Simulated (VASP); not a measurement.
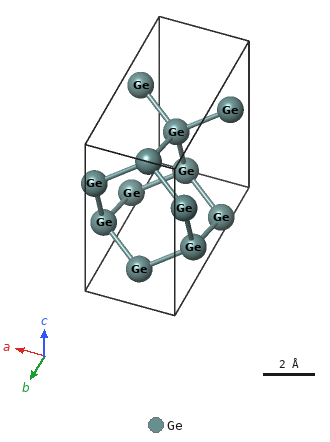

*The input geometry (ball-and-stick view of the reduced cell, seen at an oblique angle). An atom can appear more than once, as a periodic image.*

# Ge: single-point calculation (part 1 of 2)

- system: Ge (Fd-3m, 8 atoms in the cell)
- method: Kohn-Sham DFT of a periodic cell, PBEsol, VASP PAW PBE potentials, recommended, no spin polarisation (VASP 6.6.1)

The structure derives from an entry of the Crystallography Open Database. It belongs to a series of runs on one base structure; here: grid = ENCUT=600 dk=0.45 cell=2x2x1 ISMEAR=0 SIGMA=0.05 LREAL=Auto EDIFF=1e-06.

**INCAR**
```
SYSTEM = Ge
  ALGO = Fast
  EDIFF = 1E-6
  ENCUT = 600
  GGA = PS
  ISIF = 2
  ISMEAR = 0
  LASPH = .True.
  LCHARG = .False.
  LREAL = Auto
  LWAVE = .False.
  NBANDS = 64
  NELM = 120
  PREC = Accurate
  SIGMA = 0.05
```

**KPOINTS**
```
k-points
0
Gamma
  5 5 5
  0 0 0
```

**POSCAR**
```
Ge
1.0
    0.0000000000      5.6578200000      5.6578200000
    5.6578200000      0.0000000000      5.6578200000
    2.8289100000      2.8289100000      0.0000000000
Ge
8
Direct
    0.3750000000      0.3750000000      0.7500000000
    0.3750000000      0.8750000000      0.7500000000
    0.8750000000      0.3750000000      0.7500000000
    0.8750000000      0.8750000000      0.7500000000
    0.2500000000      0.2500000000      0.5000000000
    0.2500000000      0.7500000000      0.5000000000
    0.7500000000      0.2500000000      0.5000000000
    0.7500000000      0.7500000000      0.5000000000
```

Run on 1 thread of Intel Xeon (Sapphire Rapids), 256 GiB of memory available, shared host.

Command:
```bash
cat potpaw_PBE.64/Ge_d/POTCAR > POTCAR
mpirun -np 1 vasp_std > vasp.out
```

**OSZICAR**
```
N       E                     dE             d eps       ncg     rms          rms(c)
DAV:   1     0.147781671782E+04    0.14778E+04   -0.56282E+04  4168   0.525E+03
DAV:   2     0.267247672835E+03   -0.12106E+04   -0.11776E+04  3456   0.132E+03
DAV:   3    -0.101174002576E+02   -0.27737E+03   -0.26810E+03  3552   0.305E+02
DAV:   4    -0.389706076891E+02   -0.28853E+02   -0.28132E+02  4008   0.102E+02
DAV:   5    -0.400032487774E+02   -0.10326E+01   -0.10271E+01  3840   0.223E+01    0.667E+00
RMM:   6    -0.396031115704E+02    0.40014E+00   -0.41121E-01  4114   0.425E+00    0.384E+00
RMM:   7    -0.394066315127E+02    0.19648E+00   -0.40036E-01  4181   0.368E+00    0.297E-01
RMM:   8    -0.394159836911E+02   -0.93522E-02   -0.76784E-02  4318   0.176E+00    0.239E-01
RMM:   9    -0.394186324456E+02   -0.26488E-02   -0.21454E-02  5010   0.790E-01    0.253E-01
RMM:  10    -0.394190138231E+02   -0.38138E-03   -0.20138E-03  4483   0.272E-01    0.123E-01
RMM:  11    -0.394190273613E+02   -0.13538E-04   -0.91637E-04  4251   0.240E-01    0.400E-02
RMM:  12    -0.394190538326E+02   -0.26471E-04   -0.26210E-04  5260   0.826E-02    0.353E-02
RMM:  13    -0.394190566345E+02   -0.28020E-05   -0.27989E-05  3923   0.230E-02    0.316E-02
RMM:  14    -0.394190419382E+02    0.14696E-04   -0.10272E-05  3090   0.130E-02    0.461E-02
RMM:  15    -0.394190367387E+02    0.51995E-05   -0.18656E-05  3451   0.139E-02    0.860E-02
RMM:  16    -0.394190374929E+02   -0.75417E-06   -0.27059E-06  2805   0.139E-02
   1 F= -.39419037E+02 E0= -.39418673E+02  d E =-.728571E-03
```

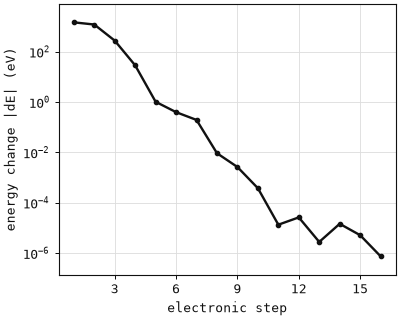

*Convergence of the self-consistent field: energy change |dE| against the electronic step.*

It takes 16 electronic steps.

**Parts of OUTCAR**
```
SYSTEM = Ge
   EDIFF = 1E-6
   ENCUT = 600
   GGA = PS
   ISIF = 2
   ISMEAR = 0
   LASPH = .True.
   LREAL = Auto
   NELM = 120
   PREC = Accurate

 Found     27 irreducible k-points:

 Following reciprocal coordinates:
            Coordinates               Weight
  0.000000  0.000000  0.000000      1.000000
  0.200000  0.000000  0.000000      4.000000
  0.400000  0.000000  0.000000      4.000000
  0.200000  0.200000  0.000000      2.000000
  0.400000  0.200000  0.000000      4.000000
 -0.400000  0.200000  0.000000      4.000000
   k-points           NKPTS =     27   k-points in BZ     NKDIM =     27   number of bands    NBANDS=     64
   number of dos      NEDOS =    301   number of ions     NIONS =      8
   total plane-waves  NPLWV = 131072
   dimension x,y,z NGX =    64 NGY =   64 NGZ =   32
   dimension x,y,z NGXF=   128 NGYF=  128 NGZF=   64
   ions per type =               8
   NGX,Y,Z   is equivalent  to a cutoff of  13.30, 13.30, 13.30 a.u.
   NGXF,Y,Z  is equivalent  to a cutoff of  26.59, 26.59, 26.59 a.u.
 SYSTEM =  Ge
   PREC   = accura    normal or accurate (medium, high low for compatibility)
   ISTART =      0    job   : 0-new  1-cont  2-samecut
   ICHARG =      2    charge: 1-file 2-atom 10-const
   ISPIN  =      1    spin polarized calculation?
   LNONCOLLINEAR =      F non collinear calculations
   LSORBIT =      F    spin-orbit coupling
   LASPH  =      T    aspherical Exc in radial PAW
   ENCUT  =  600.0 eV  44.10 Ry    6.64 a.u.  15.98 15.98  7.99*2*pi/ulx,y,z
   NELM   =    120;   NELMIN=  2; NELMDL= -5     # of ELM steps
   EDIFF  = 0.1E-05   stopping-criterion for ELM
   LREAL  =      T    real-space projection
   EDIFFG = 0.1E-04   stopping-criterion for IOM
   NSW    =      0    number of steps for IOM
   IBRION =     -1    ionic relax: 0-MD 1-quasi-New 2-CG
   NFREE  =      0    steps in history (QN), initial steepest desc. (CG)
   ISIF   =      2    stress and relaxation
   ISYM   =      2    0-nonsym 1-usesym 2-fastsym
   POTIM  = 0.5000    time-step for ionic-motion
   TEBEG  =    0.0;   TEEND  =   0.0 temperature during run
   PSTRESS=    0.0 pullay stress
   NELECT =     112.0000    total number of electrons
   NUPDOWN=      -1.0000    fix difference up-down
   EMIN   =  10.00;   EMAX   =-10.00  energy-range for DOS
   EFERMI =   0.00;   METHOD = LEGACY
   ISMEAR =     0;   SIGMA  =   0.05  broadening in eV -4-tet -1-fermi 0-gaus
   EFERMI_NEDOS =   21; number of points for ismear=-14 and -15
   IALGO  =     68    algorithm
   IMIX   =      4    mixing-type and parameters
     AMIX     =   0.40;   BMIX     =  1.00
     AMIX_MAG =   1.60;   BMIX_MAG =  1.00
  volume/ion in A,a.u.               =      22.64       152.78
  Fermi-wavevector in a.u.,A,eV,Ry     =   1.394756  2.635708 26.468033  1.945346
  Thomas-Fermi vector in A             =   2.518275
   LORBIT       =      0    0 simple, 1 ext, 2 COOP (PROOUT), +10 PAW based schemes
   GGA     = PS    functional components
   LHFCALC =     F    Hartree Fock is set to
   AEXX    =    0.0000 exact exchange contribution
   IVDW    =     0    specifies the selected vdW correction
   LEPSILON=     F    determine dielectric tensor
   LRPA    =     F    only Hartree local field effects (RPA)
 non-spin polarized calculation
 RMM-DIIS sequential band-by-band and
 Gauss-broadening in eV      SIGMA  =   0.05
  energy-cutoff  :      600.00
  volume of cell :      181.11
 maximum number of plane-waves:      6062
   NGX = 31   NGY = 31   NGZ = 15

 number of electron     112.0000053 magnetization

 Free energy of the ion-electron system (eV)
  ---------------------------------------------------
  ext. energy  EPLUGINS =         0.00000000
  ---------------------------------------------------
  free energy    TOTEN  =       -39.41903749 eV

  energy without entropy =      -39.41830892  energy(sigma->0) =      -39.41867321

 E-fermi :   4.8872     XC(G=0): -10.1268     alpha+bet :-10.4155

 val. band max:        4.8667848186   @ k =   0.0000   0.0000   0.0000
 cond. band min:       4.9851495503   @ k =   0.0000   0.0000   0.0000
 fundamental gap:      0.1183647316
 Fermi energy:         4.8872181290

 k-point     1 :       0.0000    0.0000    0.0000
  band No.  band energies     occupation
      1     -19.9310      2.00000
      2     -19.9273      2.00000
      3     -19.9195      2.00000
      4     -19.9195      2.00000
      5     -19.9178      2.00000
      6     -19.9178      2.00000
      7     -19.8970      2.00000
      8     -19.8932      2.00000
      9     -19.8930      2.00000
     10     -19.8779      2.00000
     11     -19.8779      2.00000
     12     -19.8595      2.00000
     13     -19.8563      2.00000
     14     -19.8441      2.00000
     15     -19.8403      2.00000
     16     -19.8163      2.00000
     17     -19.8163      2.00000
     18     -19.8141      2.00000
     19     -19.8141      2.00000
     20     -19.7406      2.00000
     21     -19.7406      2.00000
     22     -19.6869      2.00000
     23     -19.6829      2.00000
     24     -19.6814      2.00000
     25     -19.6814      2.00000
     26     -19.6787      2.00000
     27     -19.6787      2.00000
     28     -19.6676      2.00000
     29     -19.6676      2.00000
     30     -19.6483      2.00000
     31     -19.6445      2.00000
     32     -19.6442      2.00000
     33     -19.6336      2.00000
     34     -19.6305      2.00000
     35     -19.6055      2.00000
     36     -19.6055      2.00000
     37     -19.6036      2.00000
     38     -19.6036      2.00000
     39     -19.5933      2.00000
     40     -19.5896      2.00000
     41      -7.9324      2.00000
     42      -5.8339      2.00000
     43      -5.8339      2.00000
     44      -4.0377      2.00000
     45      -4.0363      2.00000
     46      -2.7625      2.00000
     47      -2.7625      2.00000
     48       1.7756      2.00000
     49       1.7780      2.00000
     50       3.4549      2.00000
     51       3.4549      2.00000
     52       3.4577      2.00000
     53       3.4577      2.00000
     54       4.8588      1.57832
     55       4.8641      1.48713
     56       4.8641      1.48664
     57       4.8668      1.43670
     58       4.9851      0.00561
     59       4.9851      0.00561
     60       5.5280      0.00000
     61       5.5288      0.00000
     62       7.3946      0.00000
     63       7.3950      0.00000
     64       7.3980      0.00000

 k-point     2 :       0.2000    0.0000    0.0000
  band No.  band energies     occupation
      1     -19.9357      2.00000
      2     -19.9291      2.00000
      3     -19.9268      2.00000
      4     -19.9192      2.00000
      5     -19.9188      2.00000
      6     -19.9170      2.00000
      7     -19.9008      2.00000
      8     -19.8990      2.00000
      9     -19.8935      2.00000
     10     -19.8797      2.00000
     11     -19.8672      2.00000
     12     -19.8528      2.00000
     13     -19.8512      2.00000
     14     -19.8483      2.00000
     15     -19.8182      2.00000
     16     -19.8160      2.00000
     17     -19.8159      2.00000
     18     -19.8095      2.00000
     19     -19.8089      2.00000
     20     -19.7588      2.00000
     21     -19.7234      2.00000
     22     -19.7115      2.00000
     23     -19.6956      2.00000
     24     -19.6827      2.00000
     25     -19.6803      2.00000
     26     -19.6778      2.00000
     27     -19.6720      2.00000
     28     -19.6710      2.00000
     29     -19.6656      2.00000
     30     -19.6552      2.00000
     31     -19.6532      2.00000
     32     -19.6487      2.00000
     33     -19.6254      2.00000
     34     -19.6230      2.00000
     35     -19.6064      2.00000
     36     -19.6045      2.00000
     37     -19.6018      2.00000
     38     -19.5969      2.00000
     39     -19.5906      2.00000
     40     -19.5894      2.00000
     41      -7.8100      2.00000
     42      -6.2124      2.00000
     43      -5.7729      2.00000
     44      -4.7100      2.00000
     45      -3.2851      2.00000
     46      -2.6714      2.00000
     47      -2.1341      2.00000
     48       1.4091      2.00000
     49       1.8928      2.00000
     50       2.4974      2.00000
     51       2.9862      2.00000
     52       3.2186      2.00000
     53       3.5415      2.00000
     54       3.5443      2.00000
     55       4.6321      2.00000
     56       4.6348      2.00000
     57       5.0688      0.00000
     58       5.6093      0.00000
     59       5.8546      0.00000
     60       5.9592      0.00000
     61       6.3608      0.00000
     62       7.7048      0.00000
     63       7.7078      0.00000
     64       7.9769      0.00000

 k-point     3 :       0.4000    0.0000    0.0000
  band No.  band energies     occupation
      1     -19.9417      2.00000
      2     -19.9399      2.00000
      3     -19.9252      2.00000
      4     -19.9224      2.00000
      5     -19.9159      2.00000
      6     -19.9141      2.00000
      7     -19.9097      2.00000
      8     -19.9079      2.00000
      9     -19.8895      2.00000
     10     -19.8841      2.00000
     11     -19.8574      2.00000
     12     -19.8551      2.00000
     13     -19.8366      2.00000
     14     -19.8341      2.00000
     15     -19.8247      2.00000
     16     -19.8223      2.00000
     17     -19.7954      2.00000
     18     -19.7854      2.00000
     19     -19.7782      2.00000
     20     -19.7776      2.00000
     21     -19.7465      2.00000
     22     -19.7326      2.00000
     23     -19.7073      2.00000
     24     -19.6931      2.00000
     25     -19.6760      2.00000
     26     -19.6738      2.00000
     27     -19.6702      2.00000
     28     -19.6691      2.00000
     29     -19.6672      2.00000
     30     -19.6651      2.00000
     31     -19.6604      2.00000
     32     -19.6540      2.00000
     33     -19.6160      2.00000
     34     -19.6138      2.00000
     35     -19.6097      2.00000
     36     -19.6076      2.00000
     37     -19.5978      2.00000
     38     -19.5936      2.00000
     39     -19.5864      2.00000
     40     -19.5843      2.00000
     41      -7.4497      2.00000
     42      -6.8815      2.00000
     43      -5.5787      2.00000
     44      -5.2287      2.00000
```
